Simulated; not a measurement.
# Band structure of MgCdTe₂

MgCdTe₂, tetragonal, space group P4̄m2 (No. 115), with a = 4.580 Å and c = 6.436 Å. The bands below were calculated with the PBEsol functional (a plane-wave cutoff of 420 eV and 6 × 6 × 4 k-points). Dots are the computed points. Zero is the top of the valence band.

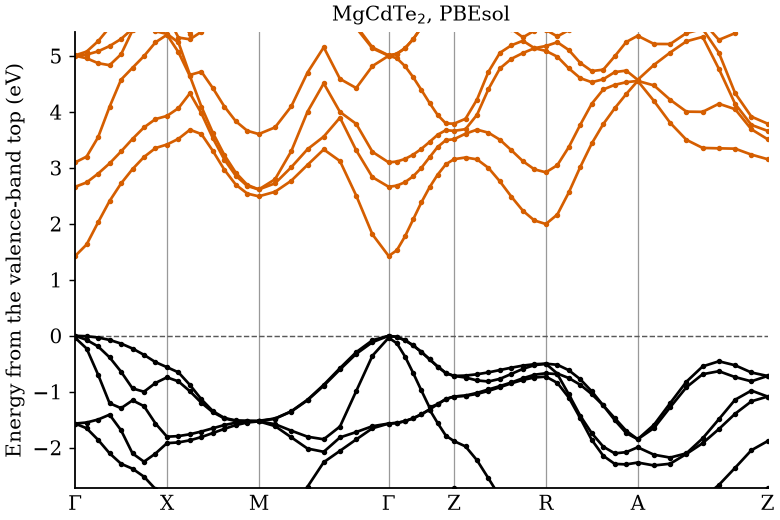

Both band edges lie at Γ on this path. The gap is 1.43 eV and direct on this path, to within 0.01 eV. PBEsol as a rule gives too small a gap, so the measured one is probably larger. No spin–orbit coupling is included, which for Te changes the bands noticeably. The structure is taken as given: this run doesn't tell whether it is the form that the compound takes at room conditions.

Run times and hardware (PBEsol, MgCdTe2, 4 atoms, k-mesh 6×6×4, cutoff 420 eV), all on 2 threads of AMD EPYC 9R45 (Zen 5), shared host:

| run | dense mesh | wall time |
| --- | --- | --- |
| cell relaxation | – | 6.9 s |
| SCF, dense-mesh levels and bands, from a saved state | 12×12×10 | 12 s |
